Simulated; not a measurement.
# Which axis? Three views of CaPdF₄

CaPdF₄ (space group I4/mcm, No. 140); a = 5.529 Å and c = 10.531 Å. The picture shows the structure after relaxing cell and atoms with r²SCAN.

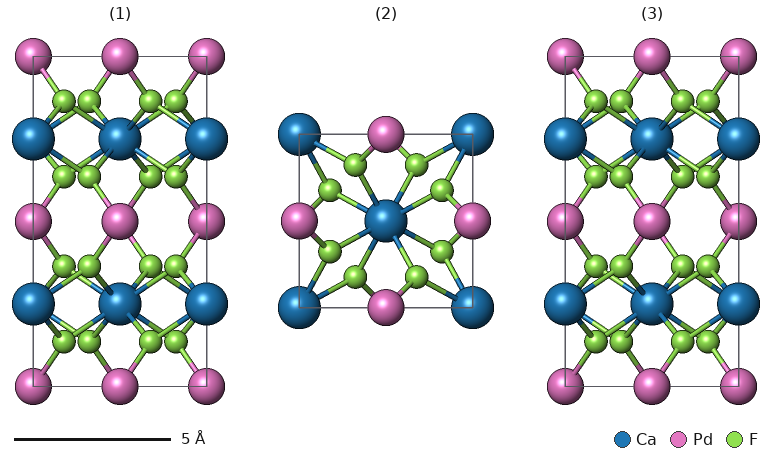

**Which panel looks down c?** Panel (2). Down c the outline of a tetragonal cell is a square, 5.53 Å on a side. The other two show rectangles of 5.53 by 10.53 Å.

Atoms that lie behind one another merge in such a view: the 38 balls drawn show at 31 places down a, 31 places down b and 17 places down c.

The run says nothing on whether this crystal structure is the stable one.

Cost of the run (cell relaxation, r2SCAN, CaPdF4, 12 atoms, k-mesh 7×7×7, cutoff 500 eV): 1.7 min of wall time on 1 thread of Arm Neoverse V2, shared host.
